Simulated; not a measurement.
# Infrared spectrum of KBr from first principles

KBr in the cubic space group Pm3̄m; a = 3.827 Å. Zone-centre modes computed with LDA by linear response (a plane-wave cutoff of 980 eV and 6 × 6 × 6 k-points). Each line is drawn with a width of 4 cm⁻¹, chosen for the plot; the lines are those of transverse modes, and the longitudinal ones of polar modes lie higher.

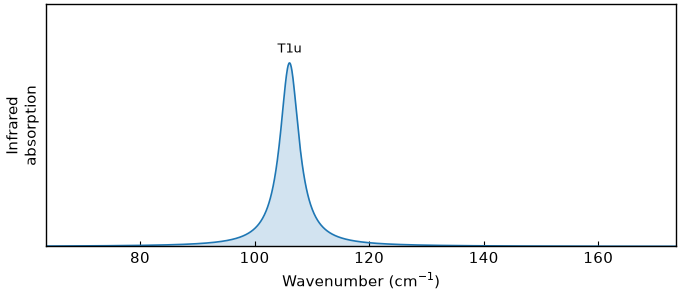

With two atoms in the primitive cell there are 3 optical modes. The two transverse ones lie at 106.1 cm⁻¹; the longitudinal one is lifted by its electric field. The vibrations raise the dielectric constant from 3.13 (electrons alone) to 7.37. By the Lyddane–Sachs–Teller relation the longitudinal partner of the single infrared mode then lies at 163 cm⁻¹.

This is not the usual form of KBr, which has the space group Fm3̄m.

Cost of the run (DFPT phonons, LDA, KBr, 2 atoms, k-mesh 6×6×6, cutoff 979.6 eV): 12 s of wall time on 4 threads of Arm Neoverse V1, shared host.
